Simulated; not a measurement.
# CaV2O6 (C2/m): the host for defect calculations, part 4 of 4

Before any defect goes in: CaV2O6 (C2/m) at rest, and how it screens a charge.

Plane-wave PAW DFT, PBEsol; relaxation of the host's cell and atoms; PAW set soft_1 (the session's first sound run).

So far. Step 3 (Dielectric tensors of the host): The principal values of the electronic dielectric tensor are 3.38, 3.74 and 4.53. The principal values of the static dielectric tensor are 7.44, 9.31 and 17.04.

**5. Defect free supercell relaxed from displaced atoms**

This step: plane-wave PAW DFT, PBEsol; relaxation of the defect-free supercell from random displacements, a test of the host's stability; PAW set soft_1.

The input, pristine.rattled/input.yaml:

```yaml
crystal:
  lattice:
    - [-1.6464331407, 3.6173979446, 6.9743568147]
    - [8.747671478, 0.0, 7.1848504977]
    - [10.3941046187, 3.6173979446, 0.2104936831]
  atoms:
    - { symbol: Ca, position: [0.0, 0.0, 0.0] }
    - { symbol: Ca, position: [0.0, 0.0, 0.5] }
    - { symbol: Ca, position: [0.5, 0.5, 0.0] }
    - { symbol: Ca, position: [0.5, 0.5, 0.5] }
    - { symbol: V, position: [0.214780603, 0.4599957888, 0.285219397] }
    - { symbol: V, position: [0.214780603, 0.4599957888, 0.785219397] }
    - { symbol: V, position: [0.714780603, 0.9599957888, 0.285219397] }
    - { symbol: V, position: [0.714780603, 0.9599957888, 0.785219397] }
    - { symbol: V, position: [0.285219397, 0.0400042112, 0.214780603] }
    - { symbol: V, position: [0.285219397, 0.0400042112, 0.714780603] }
    - { symbol: V, position: [0.785219397, 0.5400042112, 0.214780603] }
    - { symbol: V, position: [0.785219397, 0.5400042112, 0.714780603] }
    - { symbol: O, position: [0.4221583907, 0.1815140663, 0.0778416093] }
    - { symbol: O, position: [0.4221583907, 0.1815140663, 0.5778416093] }
    - { symbol: O, position: [0.9221583907, 0.6815140663, 0.0778416093] }
    - { symbol: O, position: [0.9221583907, 0.6815140663, 0.5778416093] }
    - { symbol: O, position: [0.0778416093, 0.3184859337, 0.4221583907] }
    - { symbol: O, position: [0.0778416093, 0.3184859337, 0.9221583907] }
    - { symbol: O, position: [0.5778416093, 0.8184859337, 0.4221583907] }
    - { symbol: O, position: [0.5778416093, 0.8184859337, 0.9221583907] }
    - { symbol: O, position: [0.2468831726, 0.6180007453, 0.2531168274] }
    - { symbol: O, position: [0.2468831726, 0.6180007453, 0.7531168274] }
    - { symbol: O, position: [0.7468831726, 0.1180007453, 0.2531168274] }
    - { symbol: O, position: [0.7468831726, 0.1180007453, 0.7531168274] }
    - { symbol: O, position: [0.320323137, 0.4282101063, 0.179676863] }
    - { symbol: O, position: [0.320323137, 0.4282101063, 0.679676863] }
    - { symbol: O, position: [0.820323137, 0.9282101063, 0.179676863] }
    - { symbol: O, position: [0.820323137, 0.9282101063, 0.679676863] }
    - { symbol: O, position: [0.2531168274, 0.8819992547, 0.2468831726] }
    - { symbol: O, position: [0.2531168274, 0.8819992547, 0.7468831726] }
    - { symbol: O, position: [0.7531168274, 0.3819992547, 0.2468831726] }
    - { symbol: O, position: [0.7531168274, 0.3819992547, 0.7468831726] }
    - { symbol: O, position: [0.179676863, 0.0717898937, 0.320323137] }
    - { symbol: O, position: [0.179676863, 0.0717898937, 0.820323137] }
    - { symbol: O, position: [0.679676863, 0.5717898937, 0.320323137] }
    - { symbol: O, position: [0.679676863, 0.5717898937, 0.820323137] }
basis:
  ecutwfc: 420
  xc_grid: 2
hamiltonian:
  xc: pbesol
  pseudopotentials: { kind: paw, paw: { folder: soft_1 }, xc_functional: pbe }
kpoints:
  mp_grid: { grid: [1, 1, 1] }
scf:
  occupations: { method: fermi_dirac, width: 0.01 }
  max_iter: 100
  lower_state_search: "off"
output:
  forces: true
relax:
  f_tol: 0.015
  max_steps: 120
  random_displacement: { amplitude: 0.06, seed: 4107 }
checkpoint:
  write: "../pristine.rattled.run"
  compress: false
  write_wavefunctions: false
  write_every: 100000
```

Launch:

```console
dft run input.yaml --threads 8 --pin off --max-ram 17899MiB --backend cpu --events-out ev --progress --plain --runs-dir out
```

Numbers of over 12 decimals in the logs are rounded to 6 here.

Output:

```text
[...]
Crystal: 36 atoms, lattice volume = 526.974 Å³
Basis set: ecut = 420 eV, 10297 PW (Γ), exchange–correlation on 108×160×150 points (8 copies of the dense FFT grid, shifted against one another)
Bands: 180, of which v1, the nominal top of the filled ones, is band 144 counted from 1 (143 counted from 0)
Symmetry: 1 space group operations
k-points: 1
[...]
SCF iter   1: F=—  HF=-43760.395019 eV  |F-HF|=—  |Δ(HF+E_count)|=         —  Δρ=6.34e-2  dr2=2.89e1  ethr=3.10e-3  ⟨swp⟩=8.0  Hψ=794  notcnv=0  defer=4
[...]
SCF iter  16: F=-43751.425001 eV  HF=-43751.425001 eV  |F-HF|=3.92e-7  |Δ(HF+E_count)|=   4.66e-6  Δρ=1.87e-5  dr2=2.37e-6  ethr=1.95e-9  ⟨swp⟩=4.0  Hψ=527  notcnv=0
SCF 1 converged in 16 iterations: F = -43751.425001 eV  dr2 = 2.37e-6
[...]
relax step   1: F+E_penalty+E_count = -43751.42500135 eV  Δ(F+E_penalty+E_count) = +0.000e0 eV  max|allowed force component| = 6.255e0 eV/Å  Δτ_max = 0.0000 Å  (16 SCF iters, dr2 threshold 5.63e-6 eV, accepted)
[...]
relax step   2: F+E_penalty+E_count = -43752.49554371 eV  Δ(F+E_penalty+E_count) = -1.071e0 eV  max|allowed force component| = 2.584e0 eV/Å  Δτ_max = 0.0587 Å  (8 SCF iters, dr2 threshold 1.00e-4 eV, accepted)
relax step   3: F+E_penalty+E_count = -43752.76314623 eV  Δ(F+E_penalty+E_count) = -2.676e-1 eV  max|allowed force component| = 1.065e-1 eV/Å  Δτ_max = 0.0659 Å  (8 SCF iters, dr2 threshold 1.00e-4 eV, accepted)
relax step   4: F+E_penalty+E_count = -43752.76696002 eV  Δ(F+E_penalty+E_count) = -3.814e-3 eV  max|allowed force component| = 2.150e-2 eV/Å  Δτ_max = 0.0189 Å  (9 SCF iters, dr2 threshold 7.09e-7 eV, accepted)
SCF iter   1: F=—  HF=-43752.766968 eV  |F-HF|=—  |Δ(HF+E_count)|=         —  Δρ=5.91e-4  dr2=1.24e-3  ethr=6.16e-6  ⟨swp⟩=2.0  Hψ=319  notcnv=0  defer=28
[...]
SCF iter   9: F=-43752.767443 eV  HF=-43752.767443 eV  |F-HF|=1.03e-8  |Δ(HF+E_count)|=  8.00e-11  Δρ=2.85e-6  dr2=5.95e-8  ethr=3.47e-11  ⟨swp⟩=2.0  Hψ=550  notcnv=0
SCF 5 converged in 9 iterations: F = -43752.767443 eV  dr2 = 5.95e-8
relax step   5: F+E_penalty+E_count = -43752.76744276 eV  Δ(F+E_penalty+E_count) = -4.827e-4 eV  max|allowed force component| = 2.846e-3 eV/Å  Δτ_max = 0.0092 Å  (9 SCF iters, accepted)
SCF converged after 9 iterations
Free energy (F): -43752.767443 eV
[...]
Internal energy: -43752.767443 eV  (E = F + TS)
E sigma→0 (E₀):  -43752.767443 eV
Fermi energy:    5.039216 eV
[...]
--- Forces (eV/Å), atoms counted from 1 ---
  atom   1  Ca     0.00038401    -0.00005094    -0.00076118
  atom   2  Ca     0.00001550    -0.00010190     0.00033986
  atom   3  Ca     0.00047420    -0.00004565    -0.00080508
  atom   4  Ca    -0.00104168    -0.00005871     0.00063297
  atom   5  V     -0.00218130    -0.00010028    -0.00185521
  atom   6  V     -0.00135595     0.00045266    -0.00043772
  atom   7  V     -0.00121417    -0.00010159    -0.00240599
  atom   8  V     -0.00284717    -0.00010699    -0.00055842
  atom   9  V      0.00148454    -0.00057178     0.00219719
  atom  10  V      0.00167129     0.00008480     0.00111825
  atom  11  V      0.00188690    -0.00055122     0.00236248
  atom  12  V      0.00186815     0.00050834     0.00167295
  atom  13  O     -0.00081860     0.00041358     0.00172932
  atom  14  O     -0.00061224    -0.00018898     0.00212972
  atom  15  O     -0.00034441    -0.00030667     0.00192412
  atom  16  O     -0.00084359    -0.00016919     0.00173483
  atom  17  O      0.00112230     0.00031295    -0.00170929
  atom  18  O      0.00102537    -0.00004732    -0.00239951
  atom  19  O      0.00059895     0.00007734    -0.00167785
  atom  20  O      0.00147589     0.00022151    -0.00252984
  atom  21  O      0.00087497    -0.00039265     0.00060405
  atom  22  O      0.00094579     0.00009543    -0.00035717
  atom  23  O      0.00170424     0.00006314    -0.00000745
  atom  24  O      0.00035606     0.00033196     0.00089237
  atom  25  O      0.00063572    -0.00009670    -0.00019951
  atom  26  O      0.00129818    -0.00002983     0.00090395
  atom  27  O      0.00116493    -0.00003479     0.00056009
  atom  28  O      0.00008376     0.00014083     0.00025144
  atom  29  O     -0.00174507     0.00027764     0.00006980
  atom  30  O     -0.00059114    -0.00019654    -0.00085435
  atom  31  O     -0.00107677     0.00023135    -0.00120470
  atom  32  O     -0.00162294    -0.00010930    -0.00040512
  atom  33  O     -0.00126108     0.00017701    -0.00049163
  atom  34  O     -0.00002994    -0.00009371    -0.00002007
  atom  35  O      0.00013605     0.00021227     0.00056922
  atom  36  O     -0.00164611    -0.00024758    -0.00099884
  max |Σ_I F_I| component: 2.54e-5 eV/Å
--- Relaxed structure (5 steps of the walk, 5 accepted, 0 SCFs on fresh bases) ---
  F+E_penalty+E_count = -43752.76744276 eV   max|allowed force component| = 2.846e-3 eV/Å
  atoms:
    - { symbol: Ca, position: [-7.061661797986288e-5, 0.001113, -0.000685] }
    - { symbol: Ca, position: [2.492268079277299e-6, 0.001005, 0.499247] }
    - { symbol: Ca, position: [0.500032, 0.501044, -0.000797] }
    - { symbol: Ca, position: [0.499881, 0.501106, 0.499366] }
    - { symbol: V, position: [0.215586, 0.461153, 0.283675] }
    - { symbol: V, position: [0.215572, 0.461084, 0.783650] }
    - { symbol: V, position: [0.715587, 0.961101, 0.283625] }
    - { symbol: V, position: [0.715565, 0.961146, 0.783703] }
    - { symbol: V, position: [0.284323, 0.041057, 0.214914] }
    - { symbol: V, position: [0.284359, 0.040964, 0.714890] }
    - { symbol: V, position: [0.784361, 0.540936, 0.214915] }
    - { symbol: V, position: [0.784323, 0.541082, 0.714893] }
    - { symbol: O, position: [0.424778, 0.181539, 0.074453] }
    - { symbol: O, position: [0.424837, 0.181403, 0.574411] }
    - { symbol: O, position: [0.924854, 0.681396, 0.074425] }
    - { symbol: O, position: [0.924768, 0.681557, 0.574442] }
    - { symbol: O, position: [0.075088, 0.320694, 0.424160] }
    - { symbol: O, position: [0.075135, 0.320617, 0.924096] }
    - { symbol: O, position: [0.575126, 0.820616, 0.424092] }
    - { symbol: O, position: [0.575099, 0.820687, 0.924167] }
    - { symbol: O, position: [0.246626, 0.618750, 0.252655] }
    - { symbol: O, position: [0.246914, 0.618744, 0.752328] }
    - { symbol: O, position: [0.746917, 0.118765, 0.252297] }
    - { symbol: O, position: [0.746557, 0.118770, 0.752670] }
    - { symbol: O, position: [0.321254, 0.429450, 0.178012] }
    - { symbol: O, position: [0.321054, 0.429014, 0.678163] }
    - { symbol: O, position: [0.821090, 0.929040, 0.178141] }
    - { symbol: O, position: [0.821225, 0.929458, 0.678028] }
    - { symbol: O, position: [0.252984, 0.883404, 0.246228] }
    - { symbol: O, position: [0.253319, 0.883357, 0.745928] }
    - { symbol: O, position: [0.753327, 0.383347, 0.245924] }
    - { symbol: O, position: [0.753008, 0.383397, 0.746244] }
    - { symbol: O, position: [0.178821, 0.073109, 0.320406] }
    - { symbol: O, position: [0.178707, 0.072685, 0.820547] }
    - { symbol: O, position: [0.678675, 0.572629, 0.320577] }
    - { symbol: O, position: [0.678849, 0.573151, 0.820384] }
```

Run time: 7.4 s. Hardware: 8 threads of Arm Neoverse V2, shared host; peak memory 0.72 GiB; 49 s of CPU time.

The steps of the relaxation:

```csv
step,energy less that of the first step (eV),largest force component (eV/Å)
1,0.0000,6.2547
2,-1.0705,2.5840
3,-1.3381,0.1065
4,-1.3420,0.0215
5,-1.3424,0.0028
```

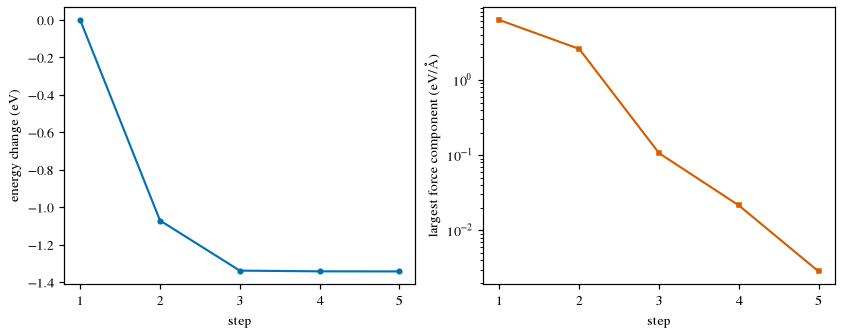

Energy and largest force along the relaxation.

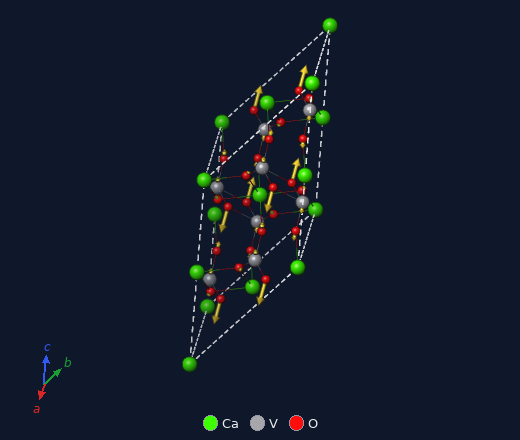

Displacements in the relaxation from the typed sites, exaggerated, the mean shift taken out; the longest in the cell stands for 0.04 Å. Bonds to atoms that aren't drawn are left out. Some periodic images of atoms are drawn too.

The atoms that moved most (Å, from the sites as typed, ahead of the random displacement, the mean shift of all atoms taken out):

```csv
atom,dx,dy,dz,length
O14,-0.043,0.000,0.010,0.044
O15,-0.043,0.000,0.010,0.044
O17,0.043,0.000,-0.010,0.044
O20,0.043,0.000,-0.010,0.044
O18,0.041,0.000,-0.010,0.043
O13,-0.041,0.000,0.011,0.043
O19,0.041,0.000,-0.010,0.043
O16,-0.041,0.000,0.011,0.043
```

The relaxed structure:

```xyz
36
Lattice="-1.6464 3.6174 6.9744 8.7477 0.0000 7.1849 10.3941 3.6174 0.2105" Properties=species:S:1:pos:R:3 pbc="T T T"
Ca    0.0027   -0.0027    0.0074
Ca    5.1980    1.8060    0.1123
Ca    3.5514    1.8059    7.0872
Ca    8.7510    3.6147    7.1918
V     6.6276    1.8060    4.8766
V    11.8238    3.6146    4.9813
V    10.1773    3.6145   11.9558
V    15.3756    5.4234   12.0613
V     2.1249    1.8059    2.3232
V     7.3208    3.6147    2.4280
V     5.6744    3.6148    9.4022
V    10.8725    5.4233    9.5082
O     1.6625    1.8059    4.2826
O     6.8579    3.6147    4.3872
O     5.2115    3.6148   11.3617
O    10.4103    5.4232   11.4675
O     7.0905    1.8060    2.9171
O    12.2861    3.6146    3.0221
O    10.6396    3.6146    9.9964
O    15.8381    5.4234   10.1020
O     7.6327    1.8061    6.2189
O    12.8258    3.6147    6.3260
O     2.4316    3.6146    6.1157
O     7.6331    5.4233    6.2185
O     5.0780    1.8060    5.3635
O    10.2732    3.6146    5.4643
O     8.6267    3.6146   12.4391
O    13.8260    5.4234   12.5483
O     9.8705    1.8058    8.1634
O    15.0635    3.6147    8.2705
O     4.6692    3.6147    8.0600
O     9.8706    5.4234    8.1635
O     3.6754    1.8059    1.8399
O     8.8704    3.6147    1.9413
O     7.2239    3.6147    8.9151
O    12.4232    5.4233    9.0252
```

The relaxation ends 37 meV an atom lower than the displaced start, with a largest force component of 0.0028 eV/Å.

**6. Host on a dense mesh**

This step: plane-wave PAW DFT, PBEsol; single point of the defect-free host, a test of the k-point sampling; PAW set soft_1.

System of this step: CaV2O6 (C2/m). It takes space group C2/m (No. 12, monoclinic). The conventional cell has a = 10.396 Å, b = 3.617 Å, c = 7.166 Å, α = 90.00°, β = 102.12°, γ = 90.00°. Ca has 6 O at 2.31 to 2.34 Å nearest. V has 5 O at 1.62 to 1.99 Å nearest. Nearest to O lie 3 V at 1.89 to 1.99 Å. O has 1 V at 1.68 Å and 2 Ca at 2.34 Å nearest. Nearest to O lie 1 V at 1.62 Å and 1 Ca at 2.31 Å. Farther neighbours and most contacts between anions are not listed.

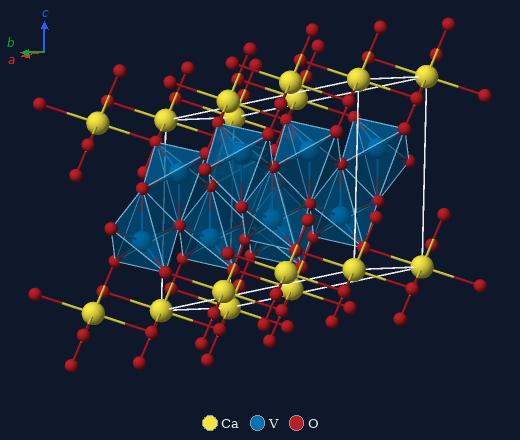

The cell of this step (calcium yellow, vanadium blue, oxygen red). 1×2×1 conventional cells are drawn. Some periodic images of atoms are drawn too.

The input, dense/input.yaml:

```yaml
crystal:
  lattice:
    - [5.1970523094, -1.8086989723, 0.1052468415]
    - [5.1970523094, 1.8086989723, 0.1052468415]
    - [-1.6464331407, 0.0, 6.9743568147]
  atoms:
    - { symbol: Ca, position: [0.0, 0.0, 0.0] }
    - { symbol: V, position: [0.2452151859, 0.2452151859, 0.6747763918] }
    - { symbol: V, position: [0.7547848141, 0.7547848141, 0.3252236082] }
    - { symbol: O, position: [0.7593556756, 0.7593556756, 0.6036724569] }
    - { symbol: O, position: [0.2406443244, 0.2406443244, 0.3963275431] }
    - { symbol: O, position: [0.3711175727, 0.3711175727, 0.8648839179] }
    - { symbol: O, position: [0.1078869693, 0.1078869693, 0.7485332433] }
    - { symbol: O, position: [0.6288824273, 0.6288824273, 0.1351160821] }
    - { symbol: O, position: [0.8921130307, 0.8921130307, 0.2514667567] }
basis:
  ecutwfc: 420
  xc_grid: 2
hamiltonian:
  xc: pbesol
  pseudopotentials: { kind: paw, paw: { folder: soft_1 }, xc_functional: pbe }
kpoints:
  mp_grid: { grid: [8, 8, 4] }
scf:
  occupations: { method: fermi_dirac, width: 0.01 }
  max_iter: 100
  lower_state_search: "off"
checkpoint:
  write: "../dense.run"
  compress: false
  write_wavefunctions: false
  write_every: 100000
```

Output:

```text
[...]
Crystal: 9 atoms, lattice volume = 131.743 Å³
Basis set: ecut = 420 eV, 2559 PW (Γ), exchange–correlation on 80×80×96 points (8 copies of the dense FFT grid, shifted against one another)
Bands: 45, of which v1, the nominal top of the filled ones, is band 36 counted from 1 (35 counted from 0)
Symmetry: 4 space group operations
[...]
k-points: 78 of 256
[...]
SCF iter   1: F=—  HF=-10940.105163 eV  |F-HF|=—  |Δ(HF+E_count)|=         —  Δρ=6.16e-2  dr2=6.95e0  ethr=3.10e-3  ⟨swp⟩=7.7  Hψ=15085  notcnv=0
[...]
SCF iter  14: F=-10937.942723 eV  HF=-10937.942723 eV  |F-HF|=8.87e-9  |Δ(HF+E_count)|=   1.34e-7  Δρ=4.71e-6  dr2=3.85e-8  ethr=1.39e-10  ⟨swp⟩=2.7  Hψ=6564  notcnv=0
SCF 1 converged in 14 iterations: F = -10937.942723 eV  dr2 = 3.85e-8
[...]
SCF converged after 14 iterations
Free energy (F): -10937.942723 eV
[...]
Internal energy: -10937.942723 eV  (E = F + TS)
E sigma→0 (E₀):  -10937.942723 eV
Fermi energy:    5.006036 eV
[...]
```

Wall time 3.3 s (8 threads); peak memory 0.79 GiB; 25 s of CPU time.

**7. Defect free supercell at the zone centre**

System of this step: CaV2O6 (C2/m). It takes space group C2/m (No. 12, monoclinic). The conventional cell has a = 10.396 Å, b = 3.617 Å, c = 7.166 Å, α = 90.00°, β = 102.12°, γ = 90.00°. Ca has 6 O at 2.31 to 2.34 Å nearest. V has 5 O at 1.62 to 1.99 Å nearest. O has 3 V at 1.89 to 1.99 Å nearest. Nearest to O lie 1 V at 1.68 Å and 2 Ca at 2.34 Å. O has 1 V at 1.62 Å and 1 Ca at 2.31 Å nearest. Farther neighbours and most contacts between anions are not listed.

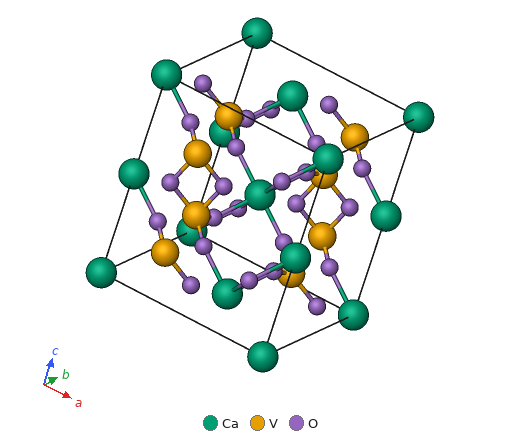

The cell of this step (calcium teal, vanadium orange, oxygen purple). Bonds to atoms that aren't drawn are left out. Some periodic images of atoms are drawn too.

pristine.sampling_gamma/input.yaml, as its differences from pristine.rattled/input.yaml of step 5:

```diff
@@ -54,10 +54,4 @@
   lower_state_search: "off"
-output:
-  forces: true
-relax:
-  f_tol: 0.015
-  max_steps: 120
-  random_displacement: { amplitude: 0.06, seed: 4107 }
 checkpoint:
-  write: "../pristine.rattled.run"
+  write: "../pristine.sampling_gamma.run"
   compress: false
```

Output:

```text
[...]
Crystal: 36 atoms, lattice volume = 526.974 Å³
Basis set: ecut = 420 eV, 10297 PW (Γ), exchange–correlation on 108×160×150 points (8 copies of the dense FFT grid, shifted against one another)
Bands: 180, of which v1, the nominal top of the filled ones, is band 144 counted from 1 (143 counted from 0)
Symmetry: 16 space group operations
[...]
k-points: 1
[...]
SCF iter   1: F=—  HF=-43761.433049 eV  |F-HF|=—  |Δ(HF+E_count)|=         —  Δρ=6.18e-2  dr2=2.81e1  ethr=3.10e-3  ⟨swp⟩=8.0  Hψ=749  notcnv=0  defer=4
[...]
SCF iter  15: F=-43752.730978 eV  HF=-43752.730978 eV  |F-HF|=1.17e-8  |Δ(HF+E_count)|=   7.40e-8  Δρ=1.10e-6  dr2=8.87e-9  ethr=3.47e-11  ⟨swp⟩=2.0  Hψ=306  notcnv=0
SCF 1 converged in 15 iterations: F = -43752.730978 eV  dr2 = 8.87e-9
[...]
SCF converged after 15 iterations
Free energy (F): -43752.730978 eV
[...]
Internal energy: -43752.730978 eV  (E = F + TS)
E sigma→0 (E₀):  -43752.730978 eV
Fermi energy:    5.018016 eV
[...]
```

The job ended after 1.8 s (8 threads; peak memory 0.71 GiB; 11 s of CPU time).

**8. Defect free supercell at the quarter point**

The supercell is run at one point off the zone centre, to see how far that sampling misses the dense mesh.

pristine.sampling_quarter/input.yaml, as its differences from pristine.sampling_gamma/input.yaml of step 7:

```diff
@@ -49,3 +49,3 @@
 kpoints:
-  mp_grid: { grid: [1, 1, 1] }
+  mp_grid: { grid: [1, 1, 1], shift: [0.25, 0.25, 0.25] }
 scf:
@@ -55,3 +55,3 @@
 checkpoint:
-  write: "../pristine.sampling_gamma.run"
+  write: "../pristine.sampling_quarter.run"
   compress: false
```

Output:

```text
[...]
Crystal: 36 atoms, lattice volume = 526.974 Å³
Basis set: ecut = 420 eV, 10297 PW (Γ), exchange–correlation on 108×160×150 points (8 copies of the dense FFT grid, shifted against one another)
Bands: 180, of which v1, the nominal top of the filled ones, is band 144 counted from 1 (143 counted from 0)
Symmetry: 8 space group operations
k-points: 1
[...]
SCF iter   1: F=—  HF=-43760.536421 eV  |F-HF|=—  |Δ(HF+E_count)|=         —  Δρ=6.18e-2  dr2=2.79e1  ethr=3.10e-3  ⟨swp⟩=7.0  Hψ=739  notcnv=0  defer=5
[...]
SCF iter  15: F=-43751.855695 eV  HF=-43751.855695 eV  |F-HF|=8.75e-9  |Δ(HF+E_count)|=   1.03e-7  Δρ=1.29e-6  dr2=1.48e-8  ethr=3.47e-11  ⟨swp⟩=2.0  Hψ=282  notcnv=0
SCF 1 converged in 15 iterations: F = -43751.855695 eV  dr2 = 1.48e-8
[...]
SCF converged after 15 iterations
Free energy (F): -43751.855695 eV
[...]
Internal energy: -43751.855695 eV  (E = F + TS)
E sigma→0 (E₀):  -43751.855695 eV
Fermi energy:    4.994459 eV
[...]
```

Wall time 2 s (8 threads); peak memory 0.91 GiB.

**9. Results**

| Quantity | Value |
| --- | --- |
| primitive cell vectors, lengths | 5.504, 5.504, 7.166 Å |
| electronic dielectric constant | principal values (3.38, 3.74, 4.53) |
| static dielectric constant | principal values (7.44, 9.31, 17.04) |
| gap on the k-mesh of the response run (PBEsol) | 2.87 eV |
| supercell relaxed in its symmetry less the displaced and relaxed one | 0.000 eV |
| energy an atom at the zone centre alone less that on the dense mesh | -0.027 eV |
| energy an atom at one point at (¼, ¼, ¼) less that on the dense mesh | -0.002 eV |

**Reading.** Step 4: From the first step to the last the energy fell by 0.036 eV, and the largest move was 0.042 Å (O19 and 7 other atoms alike). Step 5: The energy fell by 1.342 eV from the randomly displaced start; against the sites as typed, O14 ends farthest off, by 0.04 Å, once the mean shift is taken out. The displaced cell ends within 0.01 eV of the symmetric one relaxed in its symmetry, so no lower structure shows in this supercell. The k-mesh can miss the band edges, so this gap is an upper bound at this level. All at zero temperature.

[Logs are printed without paths, hosts, clocks, repeated set-up lines and the standing remarks that a program may print on its own settings, such as how far it seeks lower states.]

[Hosts, paths, dates, database ids (printed as entryN), source tags and the programs' standing remarks are cut or masked in the printed files.]

[Runs of the host that timed out are not shown.]

[For some hosts the program warned that the k-mesh of the response run may be too coarse for force constants and the static dielectric constant; such warnings are not always shown.]
